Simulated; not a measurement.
# Run report: AlGaN₂, molecular dynamics (part 1 of 2)

System: AlGaN₂ (P1, 32 atoms in the cell).
Method: DFT PBE, scalar-relativistic, plane waves, PAW, no spin polarisation.

The structure derives from a Materials Project entry. It belongs to a series of runs on one base structure; here: dynamics (NVT, Langevin thermostat) at 300 K, volume × 1.03. Figures and captions count atoms from 1; the log counts them from 0 in places.

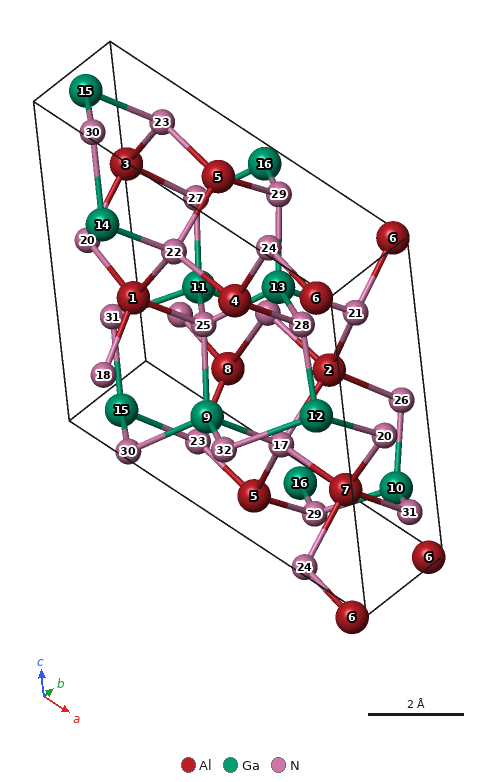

*The structure as given in the input (ball-and-stick view of the cell of the calculation, seen slightly off an axis; atoms are numbered from 1 in the order of the input). An atom can appear more than once, as a periodic image.*

Near neighbours in the periodic cell (some may lie outside the picture): Al has 4 N at 1.79 to 2.18 Å; Ga has 4 N at 1.78 to 2.23 Å; N has 3 Al at 1.79 to 2.18 Å and 1 Ga at 1.89 to 2.12 Å; N has 1 Al at 1.84 to 2.11 Å and 3 Ga at 1.78 to 2.23 Å.

**Summary**

| quantity | value |
| --- | --- |
| outcome | finished |
| mean temperature over the second half | 381 K |
| trajectory | 74 steps, 148 fs |
| ensemble | nvt_langevin |
| temperature in the input | 300.0 K |
| time step | 2.0 fs |
| space group of the start (tolerance 0.01 Å) | P1 (1) |
| electrons treated | 208 |
| potential energy (free energy of the electrons) (last step) | −40735.1784 eV |
| Fermi energy (last step) | 9.579 eV |
| pressure (without the kinetic term) (last step) | −3.98 GPa |
| largest force (length of the vector) (last step) | 2.387 eV/Å |
| hardware | 4 threads of AMD EPYC (Zen 3), 189 GiB of memory available, shared host |
| wall time | 23 min (CPU time 48 min) |
| peak memory | 1.3 GiB |

**Notes**

The k-point mesh is coarse (a preliminary or cheap run), so energies and forces are approximate. The program warns: the SCF threshold is looser than advised for the printed stress. So short a trajectory is not equilibrated. The logged temperature at the start can lie below the typed one, since it is counted over all degrees of freedom.

**Input**
```yaml
crystal:
  lattice:
    - [4.8054464606, -2.7744258076, -5.1936974603]
    - [-4.8054464606, 2.7744258076, -5.1936974603]
    - [3.2036309738, 5.5488516152, 5.1936974603]
  atoms:
    - { symbol: Al, position: [0.2145818697, 0.2271810725, 0.4737875486] }
    - { symbol: Al, position: [0.7444907676, 0.7302462537, 0.4772868243] }
    - { symbol: Al, position: [0.1171427474, 0.644984571, 0.7544906816] }
    - { symbol: Al, position: [0.6223775924, 0.0936641509, 0.7395631377] }
    - { symbol: Al, position: [0.4941294209, 0.4863675022, -0.024095095] }
    - { symbol: Al, position: [-0.0442590907, -0.024351894, -0.0258396972] }
    - { symbol: Al, position: [0.8685946536, 0.3565172284, 0.2493048978] }
    - { symbol: Al, position: [0.3401562333, 0.8519078115, 0.21151146] }
    - { symbol: Ga, position: [0.4222878418, 0.2653512233, 0.2215846562] }
    - { symbol: Ga, position: [0.9281456623, 0.7689466787, 0.2133076929] }
    - { symbol: Ga, position: [0.3274086709, 0.6554614243, 0.496683623] }
    - { symbol: Ga, position: [0.8452833638, 0.1818021227, 0.4986858791] }
    - { symbol: Ga, position: [0.6556997614, 0.525323144, 0.7210905131] }
    - { symbol: Ga, position: [0.1888886737, 0.0391030631, 0.7230640639] }
    - { symbol: Ga, position: [0.0674905722, 0.4195239187, -0.0039935413] }
    - { symbol: Ga, position: [0.5430643089, 0.8977405185, -0.0313663489] }
    - { symbol: "N", position: [0.6214385581, 0.4612739641, 0.2191790251] }
    - { symbol: "N", position: [0.1493582899, 0.9799352967, 0.239215061] }
    - { symbol: "N", position: [0.5120986739, 0.8372916587, 0.4940477702] }
    - { symbol: "N", position: [0.0236196569, 0.3845342467, 0.5079348785] }
    - { symbol: "N", position: [0.8662407985, 0.7217349498, 0.7328816016] }
    - { symbol: "N", position: [0.3861530421, 0.2084517345, 0.7271792005] }
    - { symbol: "N", position: [0.2781285475, 0.5982944478, -0.0069587952] }
    - { symbol: "N", position: [0.7663254674, 0.0981500388, -0.0073607857] }
    - { symbol: "N", position: [0.4019936998, 0.4149896731, 0.4695793627] }
    - { symbol: "N", position: [0.9345988689, 0.930634084, 0.4614657347] }
    - { symbol: "N", position: [0.3065019272, 0.8107427618, 0.7328050178] }
    - { symbol: "N", position: [0.7935169244, 0.3023943861, 0.7303627065] }
    - { symbol: "N", position: [0.6466988802, 0.6854739445, -0.0240387847] }
    - { symbol: "N", position: [0.1506547045, 0.1702201922, -0.0357506558] }
    - { symbol: "N", position: [0.0303555705, 0.5616359025, 0.2390324055] }
    - { symbol: "N", position: [0.531139197, 0.0638749007, 0.2228745252] }
basis:
  ecutwfc: 420
kpoints:
  mp_grid: { grid: [2, 2, 2], shift: [0.5, 0.5, 0.5] }
hamiltonian:
  xc: pbe
scf:
  occupations: { method: fermi_dirac, width: 0.0259 }
  lower_state_search: "off"
  convergence: { dr2_threshold: 1.0e-07 }
output:
  forces: true
  stress: true
md:
  timestep: 2.0
  n_steps: 74
  ensemble: nvt_langevin
  temperature: 300.0
  initial_velocities: maxwell_boltzmann
  seed: 78213
  friction: 0.02
```

Launch command:
```bash
dft run input.yaml --threads 4 --pin off --max-ram 9216MiB --backend cpu --events-out ev --progress --plain --runs-dir out
```

**Output**
```
Warning: md: disabling space-group detection — thermal motion breaks the input geometry's symmetry, so no spatial operation reduces the k-mesh or symmetrises the density; time reversal is kept, so that k and −k are solved as one point where they differ and the mesh holds both, and exact exchange and, on two spinor components, a DFT+U term hold to it where the run has them: on two components no moment then forms, and a state that bears one, which a typed moment (crystal.atoms[].spin; refused beside efield: under a hybrid functional) reaches, can lie lower, under hf by electronvolts; crystal.symmetry.detect: false (a key that needs symmetry detection or time reversal refuses this as the deck is read) with time_reversal: false beside it drops time reversal too
Warning: output.stress: scf.convergence.dr2_threshold = 1e-7 eV (the SCF's general default) is looser than the 3.2e-9 eV advised for a printed stress (1e-10 eV for each atom of the cell: 32). What an SCF threshold leaves in a stress goes as its square root, and in the free energy as the threshold itself, and one threshold admits the most on a small cell: of the crystals measured, under no hybrid functional and no lock of the moments, on runs that ended without the residual-converged pass, on stresses that held no estimate of that error, the worst erred by over 100 MPa in a component at 1e-7 eV an atom and by under 5 at 1e-10. Set scf.convergence.dr2_threshold to 3.2e-9 eV or tighter. The threshold is an SCF's pass mark: one that does not reach it within its budget of iterations ends unconverged, or closes short of it on a stop that the run arms, and scf.convergence.dr2_threshold's page says what that costs each kind of run
Engine: dft, x86_64-unknown-linux-gnu
Pseudopotentials: kind: paw
Pseudopotential: Al, paw, valence charge 3, recommended cutoff 420 eV (normal), Al.paw
Pseudopotential: Ga, paw, valence charge 13, recommended cutoff 420 eV (normal), Ga.paw
Pseudopotential: N, paw, valence charge 5, recommended cutoff 420 eV (normal), N.paw
Functional definition: PBE
  parameter kappa = 0.804
  parameter beta = 0.06672455060314922
  exchange = pbe_x(kappa = kappa, mu = beta*pi^2/3)
  correlation = pbe_c(beta = beta)
Crystal: 32 atoms, lattice volume = 369.302 Å³
Basis set: ecut = 420 eV, 7211 PW (Γ), exchange–correlation on 108×108×120 points (8 copies of the dense FFT grid, shifted against one another)
Bands: 136, of which v1, the nominal top of the filled ones, is band 104 counted from 1 (103 counted from 0)
Symmetry: 1 space group operations
k-points: 4 of 8 (time reversal used)
Non-local potential: Al, projectors of the file, l = 0: 2, l = 1: 2, l = 2: 1
Non-local potential: Ga, projectors of the file, l = 0: 2, l = 1: 2, l = 2: 3, l = 3: 1
Non-local potential: N, projectors of the file, l = 0: 2, l = 1: 2, l = 2: 1
PAW form: soft (Blöchl's): semilocal exchange-correlation on the pseudo side does not see the compensation charge
PAW one-centre angular grid: Al, 110 points (default); XC on 64 Gauss nodes
PAW one-centre angular grid: Ga, 590 points (default); XC on 64 Gauss nodes
PAW one-centre angular grid: N, 110 points (default); XC on 64 Gauss nodes
Initial density: superposition of atomic densities (neutral atoms: chi_scale 0, normalization atom), corrected by the library's trained network
Initial wavefunctions: pseudopotential atomic-orbital guess
Functional: x = pbe(κ = 0.804, μ = 0.2195149727645171), c = pbe(β = 0.06672455060314922)
SCF iter   1: F=—  HF=-40732.456676 eV  |F-HF|=—  |Δ(HF+E_count)|=         —  Δρ=1.97e-3  dr2=2.48e-2  ethr=1.77e-3  ⟨swp⟩=6.0  Hψ=2166  notcnv=0  defer=14
preconditioner: auto → Resta (q_TF=auto, 2.479 Å⁻¹)  ε∞=4.4  [insulator: Δε(μ)=3.300 eV  Ē_g=15.152 eV  σ=0.026 eV  W_gap=1.00  n_scr=92 (ndim 8)  ℏωp=27.9 eV  f_vac=0.000  D(μ)=0.00/eV (n_scr^D=0)  ε∞_Penn≈4.4]
SCF iter   2: F=—  HF=-40732.454990 eV  |F-HF|=—  |Δ(HF+E_count)|=   1.69e-3  Δρ=1.05e-3  dr2=8.71e-3  ethr=1.19e-5  ⟨swp⟩=2.8  Hψ=1051  notcnv=0  defer=88
SCF iter   3: F=—  HF=-40732.453917 eV  |F-HF|=—  |Δ(HF+E_count)|=   1.07e-3  Δρ=3.56e-4  dr2=7.75e-4  ethr=4.19e-6  ⟨swp⟩=2.5  Hψ=832  notcnv=0  defer=88
SCF iter   4: F=—  HF=-40732.453550 eV  |F-HF|=—  |Δ(HF+E_count)|=   3.66e-4  Δρ=1.59e-4  dr2=1.39e-4  ethr=3.73e-7  ⟨swp⟩=2.0  Hψ=857  notcnv=0  defer=88
SCF iter   5: F=—  HF=-40732.453485 eV  |F-HF|=—  |Δ(HF+E_count)|=   6.53e-5  Δρ=5.04e-5  dr2=1.22e-5  ethr=6.66e-8  ⟨swp⟩=2.0  Hψ=853  notcnv=0  defer=88
SCF iter   6: F=—  HF=-40732.453409 eV  |F-HF|=—  |Δ(HF+E_count)|=   7.62e-5  Δρ=1.62e-5  dr2=1.17e-6  ethr=5.87e-9  ⟨swp⟩=2.0  Hψ=629  notcnv=0  defer=88
SCF iter   7: F=-40732.453409 eV  HF=-40732.453409 eV  |F-HF|=4.85e-9  |Δ(HF+E_count)|=   4.32e-7  Δρ=4.21e-6  dr2=6.33e-8  ethr=4.81e-11  ⟨swp⟩=3.0  Hψ=1833  notcnv=0
SCF 1 converged in 7 iterations: F = -40732.453409 eV  dr2 = 6.33e-8
  greatest PAW one-centre occupation: 0.996 electrons in one spin orbital (limit 2), on the Ga atom at site 8 (counted from 0), in its partial waves of l = 2
md step     0: t =     0.00 fs  T =   290.6 K  F+E_penalty+E_count = -40732.45340931 eV  E_kin = 1.202118 eV  P_inst = -1.8983 GPa  (7 SCF iters)
Initial density: handed on by an earlier stage of this run
Initial wavefunctions: those handed on with the density
iter 1 solved again at ethr=9.51e-6 eV; its pass at ethr=3.10e-3 eV (dr2=1.98e-2 eV) is discarded
SCF iter   1: F=—  HF=-40732.702132 eV  |F-HF|=—  |Δ(HF+E_count)|=         —  Δρ=2.30e-3  dr2=1.99e-2  ethr=9.51e-6  ⟨swp⟩=4.0  Hψ=2686  notcnv=0
preconditioner: auto → Resta (q_TF=auto, 2.479 Å⁻¹)  ε∞=4.4  [insulator: Δε(μ)=3.292 eV  Ē_g=15.145 eV  σ=0.026 eV  W_gap=1.00  n_scr=92 (ndim 8)  ℏωp=27.9 eV  f_vac=0.000  D(μ)=0.00/eV (n_scr^D=0)  ε∞_Penn≈4.4]
SCF iter   2: F=—  HF=-40732.697323 eV  |F-HF|=—  |Δ(HF+E_count)|=   4.81e-3  Δρ=1.20e-3  dr2=5.77e-3  ethr=9.51e-6  ⟨swp⟩=1.0  Hψ=544  notcnv=0
SCF iter   3: F=—  HF=-40732.695678 eV  |F-HF|=—  |Δ(HF+E_count)|=   1.65e-3  Δρ=1.65e-4  dr2=8.46e-5  ethr=2.77e-6  ⟨swp⟩=2.0  Hψ=736  notcnv=0
SCF iter   4: F=—  HF=-40732.695602 eV  |F-HF|=—  |Δ(HF+E_count)|=   7.55e-5  Δρ=8.98e-5  dr2=1.99e-5  ethr=4.07e-8  ⟨swp⟩=2.0  Hψ=960  notcnv=0
SCF iter   5: F=—  HF=-40732.695582 eV  |F-HF|=—  |Δ(HF+E_count)|=   1.97e-5  Δρ=2.34e-5  dr2=2.09e-6  ethr=9.57e-9  ⟨swp⟩=2.0  Hψ=960  notcnv=0
SCF iter   6: F=—  HF=-40732.695583 eV  |F-HF|=—  |Δ(HF+E_count)|=   4.93e-7  Δρ=6.25e-6  dr2=1.52e-7  ethr=1.00e-9  ⟨swp⟩=2.0  Hψ=896  notcnv=0
SCF iter   7: F=-40732.695583 eV  HF=-40732.695583 eV  |F-HF|=2.55e-9  |Δ(HF+E_count)|=   8.00e-8  Δρ=1.30e-6  dr2=6.44e-9  ethr=4.81e-11  ⟨swp⟩=3.8  Hψ=1398  notcnv=0
SCF 2 converged in 7 iterations: F = -40732.695583 eV  dr2 = 6.44e-9
md step     1: t =     2.00 fs  T =   376.3 K  F+E_penalty+E_count = -40732.69558283 eV  E_kin = 1.556390 eV  P_inst = -1.9641 GPa  (7 SCF iters)
[... from here on the SCF iterations and repeated set-up lines of each step are left out, up to the last step ...]
SCF 3 converged in 7 iterations: F = -40733.094519 eV  dr2 = 9.04e-9
md step     2: t =     4.00 fs  T =   464.0 K  F+E_penalty+E_count = -40733.09451878 eV  E_kin = 1.919276 eV  P_inst = -2.1604 GPa  (7 SCF iters)
SCF 4 converged in 7 iterations: F = -40733.569402 eV  dr2 = 1.06e-8
md step     3: t =     6.00 fs  T =   542.8 K  F+E_penalty+E_count = -40733.56940151 eV  E_kin = 2.245001 eV  P_inst = -2.4439 GPa  (7 SCF iters)
SCF 5 converged in 7 iterations: F = -40734.045832 eV  dr2 = 1.40e-8
md step     4: t =     8.00 fs  T =   665.2 K  F+E_penalty+E_count = -40734.04583212 eV  E_kin = 2.751590 eV  P_inst = -2.7018 GPa  (7 SCF iters)
SCF 6 converged in 6 iterations: F = -40734.418471 eV  dr2 = 1.08e-8
md step     5: t =    10.00 fs  T =   721.0 K  F+E_penalty+E_count = -40734.41847131 eV  E_kin = 2.982446 eV  P_inst = -2.9448 GPa  (6 SCF iters)
SCF 7 converged in 5 iterations: F = -40734.640563 eV  dr2 = 6.52e-8
md step     6: t =    12.00 fs  T =   736.5 K  F+E_penalty+E_count = -40734.64056324 eV  E_kin = 3.046500 eV  P_inst = -3.0989 GPa  (5 SCF iters)
SCF 8 converged in 5 iterations: F = -40734.705080 eV  dr2 = 8.56e-8
md step     7: t =    14.00 fs  T =   711.8 K  F+E_penalty+E_count = -40734.70508023 eV  E_kin = 2.944181 eV  P_inst = -3.1668 GPa  (5 SCF iters)
SCF 9 converged in 6 iterations: F = -40734.632264 eV  dr2 = 1.25e-8
md step     8: t =    16.00 fs  T =   712.0 K  F+E_penalty+E_count = -40734.63226409 eV  E_kin = 2.945033 eV  P_inst = -3.0717 GPa  (6 SCF iters)
SCF 10 converged in 6 iterations: F = -40734.498683 eV  dr2 = 1.00e-8
md step     9: t =    18.00 fs  T =   630.5 K  F+E_penalty+E_count = -40734.49868343 eV  E_kin = 2.607792 eV  P_inst = -3.0022 GPa  (6 SCF iters)
SCF 11 converged in 7 iterations: F = -40734.392876 eV  dr2 = 1.28e-8
md step    10: t =    20.00 fs  T =   580.1 K  F+E_penalty+E_count = -40734.39287572 eV  E_kin = 2.399574 eV  P_inst = -2.9122 GPa  (7 SCF iters)
SCF 12 converged in 6 iterations: F = -40734.332463 eV  dr2 = 1.48e-8
md step    11: t =    22.00 fs  T =   524.7 K  F+E_penalty+E_count = -40734.33246308 eV  E_kin = 2.170390 eV  P_inst = -2.8685 GPa  (6 SCF iters)
SCF 13 converged in 6 iterations: F = -40734.337160 eV  dr2 = 2.40e-8
md step    12: t =    24.00 fs  T =   477.6 K  F+E_penalty+E_count = -40734.33716007 eV  E_kin = 1.975710 eV  P_inst = -2.8609 GPa  (6 SCF iters)
SCF 14 converged in 6 iterations: F = -40734.426658 eV  dr2 = 1.47e-8
md step    13: t =    26.00 fs  T =   477.4 K  F+E_penalty+E_count = -40734.42665752 eV  E_kin = 1.974712 eV  P_inst = -2.8588 GPa  (6 SCF iters)
SCF 15 converged in 6 iterations: F = -40734.573966 eV  dr2 = 1.12e-8
md step    14: t =    28.00 fs  T =   487.6 K  F+E_penalty+E_count = -40734.57396570 eV  E_kin = 2.016971 eV  P_inst = -2.8838 GPa  (6 SCF iters)
SCF 16 converged in 6 iterations: F = -40734.761917 eV  dr2 = 9.10e-9
md step    15: t =    30.00 fs  T =   519.1 K  F+E_penalty+E_count = -40734.76191744 eV  E_kin = 2.147335 eV  P_inst = -2.9125 GPa  (6 SCF iters)
SCF 17 converged in 5 iterations: F = -40734.964782 eV  dr2 = 7.60e-8
md step    16: t =    32.00 fs  T =   542.0 K  F+E_penalty+E_count = -40734.96478189 eV  E_kin = 2.241927 eV  P_inst = -2.9715 GPa  (5 SCF iters)
SCF 18 converged in 5 iterations: F = -40735.151296 eV  dr2 = 6.94e-8
md step    17: t =    34.00 fs  T =   572.3 K  F+E_penalty+E_count = -40735.15129593 eV  E_kin = 2.367219 eV  P_inst = -3.0207 GPa  (5 SCF iters)
SCF 19 converged in 6 iterations: F = -40735.296658 eV  dr2 = 1.65e-8
md step    18: t =    36.00 fs  T =   556.9 K  F+E_penalty+E_count = -40735.29665782 eV  E_kin = 2.303455 eV  P_inst = -3.1027 GPa  (6 SCF iters)
SCF 20 converged in 5 iterations: F = -40735.371357 eV  dr2 = 7.10e-8
md step    19: t =    38.00 fs  T =   564.3 K  F+E_penalty+E_count = -40735.37135693 eV  E_kin = 2.334239 eV  P_inst = -3.0974 GPa  (5 SCF iters)
SCF 21 converged in 7 iterations: F = -40735.367584 eV  dr2 = 1.02e-8
md step    20: t =    40.00 fs  T =   528.7 K  F+E_penalty+E_count = -40735.36758397 eV  E_kin = 2.186721 eV  P_inst = -3.0930 GPa  (7 SCF iters)
SCF 22 converged in 5 iterations: F = -40735.309022 eV  dr2 = 9.53e-8
md step    21: t =    42.00 fs  T =   495.9 K  F+E_penalty+E_count = -40735.30902179 eV  E_kin = 2.051082 eV  P_inst = -3.0764 GPa  (5 SCF iters)
SCF 23 converged in 6 iterations: F = -40735.223350 eV  dr2 = 9.18e-9
md step    22: t =    44.00 fs  T =   461.7 K  F+E_penalty+E_count = -40735.22335024 eV  E_kin = 1.909747 eV  P_inst = -3.0682 GPa  (6 SCF iters)
SCF 24 converged in 5 iterations: F = -40735.136342 eV  dr2 = 4.88e-8
md step    23: t =    46.00 fs  T =   436.7 K  F+E_penalty+E_count = -40735.13634228 eV  E_kin = 1.806489 eV  P_inst = -3.0661 GPa  (5 SCF iters)
SCF 25 converged in 6 iterations: F = -40735.052574 eV  dr2 = 1.36e-8
md step    24: t =    48.00 fs  T =   457.3 K  F+E_penalty+E_count = -40735.05257366 eV  E_kin = 1.891606 eV  P_inst = -3.0253 GPa  (6 SCF iters)
SCF 26 converged in 5 iterations: F = -40735.011390 eV  dr2 = 9.42e-8
md step    25: t =    50.00 fs  T =   408.6 K  F+E_penalty+E_count = -40735.01139000 eV  E_kin = 1.689972 eV  P_inst = -3.1196 GPa  (5 SCF iters)
SCF 27 converged in 6 iterations: F = -40735.040690 eV  dr2 = 1.41e-8
md step    26: t =    52.00 fs  T =   415.4 K  F+E_penalty+E_count = -40735.04068959 eV  E_kin = 1.718334 eV  P_inst = -3.2176 GPa  (6 SCF iters)
SCF 28 converged in 6 iterations: F = -40735.098578 eV  dr2 = 2.14e-8
md step    27: t =    54.00 fs  T =   451.7 K  F+E_penalty+E_count = -40735.09857842 eV  E_kin = 1.868553 eV  P_inst = -3.3027 GPa  (6 SCF iters)
SCF 29 converged in 6 iterations: F = -40735.164995 eV  dr2 = 4.46e-8
md step    28: t =    56.00 fs  T =   463.8 K  F+E_penalty+E_count = -40735.16499519 eV  E_kin = 1.918311 eV  P_inst = -3.4191 GPa  (6 SCF iters)
SCF 30 converged in 6 iterations: F = -40735.219772 eV  dr2 = 3.43e-8
md step    29: t =    58.00 fs  T =   454.9 K  F+E_penalty+E_count = -40735.21977237 eV  E_kin = 1.881430 eV  P_inst = -3.5342 GPa  (6 SCF iters)
SCF 31 converged in 7 iterations: F = -40735.245858 eV  dr2 = 8.40e-8
md step    30: t =    60.00 fs  T =   467.2 K  F+E_penalty+E_count = -40735.24585781 eV  E_kin = 1.932285 eV  P_inst = -3.5839 GPa  (7 SCF iters)
SCF 32 converged in 6 iterations: F = -40735.241225 eV  dr2 = 1.97e-8
md step    31: t =    62.00 fs  T =   469.9 K  F+E_penalty+E_count = -40735.24122530 eV  E_kin = 1.943791 eV  P_inst = -3.6079 GPa  (6 SCF iters)
SCF 33 converged in 6 iterations: F = -40735.212849 eV  dr2 = 3.38e-8
md step    32: t =    64.00 fs  T =   448.3 K  F+E_penalty+E_count = -40735.21284939 eV  E_kin = 1.854481 eV  P_inst = -3.6260 GPa  (6 SCF iters)
SCF 34 converged in 6 iterations: F = -40735.182288 eV  dr2 = 2.90e-8
md step    33: t =    66.00 fs  T =   383.9 K  F+E_penalty+E_count = -40735.18228828 eV  E_kin = 1.588104 eV  P_inst = -3.6749 GPa  (6 SCF iters)
SCF 35 converged in 6 iterations: F = -40735.181735 eV  dr2 = 2.14e-8
md step    34: t =    68.00 fs  T =   392.3 K  F+E_penalty+E_count = -40735.18173495 eV  E_kin = 1.622765 eV  P_inst = -3.6506 GPa  (6 SCF iters)
SCF 36 converged in 6 iterations: F = -40735.191966 eV  dr2 = 3.59e-8
md step    35: t =    70.00 fs  T =   387.9 K  F+E_penalty+E_count = -40735.19196635 eV  E_kin = 1.604295 eV  P_inst = -3.6412 GPa  (6 SCF iters)
SCF 37 converged in 6 iterations: F = -40735.204952 eV  dr2 = 2.97e-8
md step    36: t =    72.00 fs  T =   375.5 K  F+E_penalty+E_count = -40735.20495190 eV  E_kin = 1.553207 eV  P_inst = -3.6363 GPa  (6 SCF iters)
SCF 38 converged in 6 iterations: F = -40735.236672 eV  dr2 = 5.79e-8
md step    37: t =    74.00 fs  T =   384.5 K  F+E_penalty+E_count = -40735.23667162 eV  E_kin = 1.590247 eV  P_inst = -3.6267 GPa  (6 SCF iters)
SCF 39 converged in 6 iterations: F = -40735.262519 eV  dr2 = 3.61e-8
md step    38: t =    76.00 fs  T =   376.1 K  F+E_penalty+E_count = -40735.26251856 eV  E_kin = 1.555676 eV  P_inst = -3.6412 GPa  (6 SCF iters)
SCF 40 converged in 6 iterations: F = -40735.274581 eV  dr2 = 5.77e-8
md step    39: t =    78.00 fs  T =   375.4 K  F+E_penalty+E_count = -40735.27458092 eV  E_kin = 1.552955 eV  P_inst = -3.6405 GPa  (6 SCF iters)
SCF 41 converged in 7 iterations: F = -40735.279038 eV  dr2 = 9.44e-9
md step    40: t =    80.00 fs  T =   396.2 K  F+E_penalty+E_count = -40735.27903808 eV  E_kin = 1.638723 eV  P_inst = -3.6169 GPa  (7 SCF iters)
SCF 42 converged in 5 iterations: F = -40735.266694 eV  dr2 = 6.63e-8
md step    41: t =    82.00 fs  T =   379.4 K  F+E_penalty+E_count = -40735.26669396 eV  E_kin = 1.569462 eV  P_inst = -3.6391 GPa  (5 SCF iters)
SCF 43 converged in 5 iterations: F = -40735.228610 eV  dr2 = 7.42e-8
```
